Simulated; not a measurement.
System: GdHO2, space group P2_1/m (No. 11), 8 atoms in the cell.

```
Gd H O
1.0
     4.35942    0.00000    0.00000
     0.00000    3.72131    0.00000
    -1.96310    0.00000    5.77756
Gd H O
2 2 4
Direct
  0.33315 0.75000 0.19042
  0.66685 0.25000 0.80958
  0.98233 0.75000 0.57813
  0.01767 0.25000 0.42187
  0.76483 0.75000 0.04810
  0.23517 0.25000 0.95190
  0.75373 0.75000 0.56161
  0.24627 0.25000 0.43839
```

Method: DFT PBEsol, scalar-relativistic, plane waves, PAW, spin-polarised, 4×6×4 k mesh, 420 eV cutoff.

How will the Gd f shell be filled?

Counting eigenvalues over 0.6 as filled, Gd has 7 filled f states (f⁷), 7 up and 0 down; the eigenvalues sum to 7.1. The small eigenvalues come from mixing with neighbours' orbitals.

The run may have settled in a state above the lowest, so this need not be the ground state. The atoms aren't at rest in this cell (largest force 0.5 eV/Å), so the relaxed material can differ. The k mesh is coarse for this system. Spin-orbit coupling is left out, which matters for Gd. Open shells can settle in several states, and this one need not be the lowest.

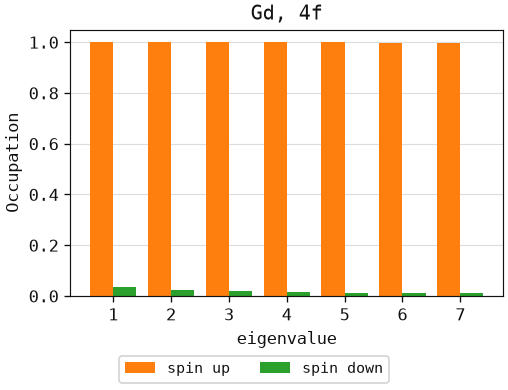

Eigenvalues of the local occupation matrix of the f shell (Löwdin-orthogonalised atomic projectors).

Run time: the PBEsol single point behind this (8 atoms in its input) took 12 s of wall time on 8 threads of Arm Neoverse N1, with a peak memory of 0.7 GiB. Launch command: `dft run input.yaml --threads 8 --pin off --max-ram 14336MiB --backend cpu --events-out ev --progress --plain --runs-dir out`. The host was shared, so the time is rough. The program was a development build.
